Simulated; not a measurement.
# Formation energy of Br_i in CsBr

A Br interstitial, placed in a void with 4 neighbours (Br_i) in CsBr (Pm3̄m), in a supercell of 54 atoms. The energies are HSE06 results of an electronic-structure code. Zero on the horizontal axis is the valence edge.

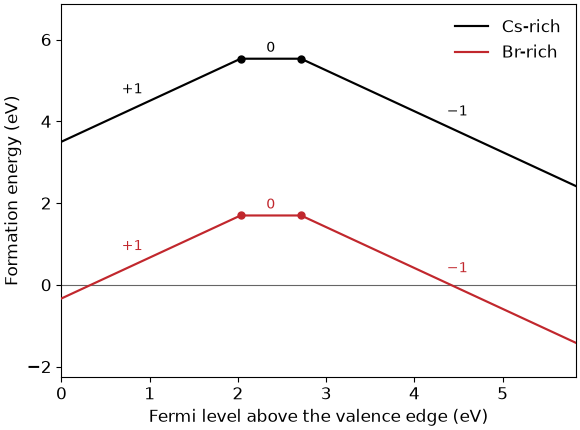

As the Fermi level rises through the gap, the lowest state goes +1 → 0 → −1. The transition levels are ε(+1/0) = 2.03 eV and ε(0/−1) = 2.72 eV above the valence edge. Going from Cs-rich to Br-rich conditions lowers all formation energies by 3.83 eV and leaves the transition levels where they are. Under Br-rich conditions the energy falls below zero for some positions of the Fermi level, where the crystal would take up the defect by itself. Compounds other than the host aren't considered in these limits. Charge states from +1 to −1 were run. Only this site was run; in some charge states another one may be lower. Charged states carry corrections for the periodic images and the potential's zero, of up to 0.26 eV. The gap is 5.83 eV in HSE06.

Unless a measurement is named, the values are calculated.

Measured cost of this study's runs, whether or not they are used above, all on 4 threads of Arm Neoverse V1, shared host:

| run | level | formula | atoms | charge | k-mesh | cutoff | wall time |
| --- | --- | --- | --- | --- | --- | --- | --- |
| relaxation of atoms, from a saved state | HSE06 | Cs27Br28 | 55 | -1 | 1×1×1 | 420 eV | 7 min |
| relaxation of atoms, from a saved state | HSE06, spin-polarised | Cs27Br28 | 55 | 0 | 1×1×1 | 420 eV | 15 min |
| relaxation of atoms, from a saved state | HSE06 | Cs27Br28 | 55 | +1 | 1×1×1 | 420 eV | 13 min |
| SCF, from a saved state | HSE06 | Cs27Br28 | 55 | -1 | 1×1×1 | 420 eV | 12 min |
| SCF and fields at the nuclei, from a saved state | HSE06, spin-polarised | Cs27Br28 | 55 | 0 | 1×1×1 | 420 eV | 27 min |
| SCF, from a saved state | HSE06 | Cs27Br28 | 55 | +1 | 1×1×1 | 420 eV | 13 min |
| SCF and bands | HSE06 | CsBr | 2 | 0 | 3×3×3 | 420 eV | 28 min |
| place-levels (post-processing) | HSE06 | Cs27Br28 | 55 | 0 | – | – | 0.21 s |

Each time is that of one step. Some steps read the files of earlier runs, which need not all be listed here.
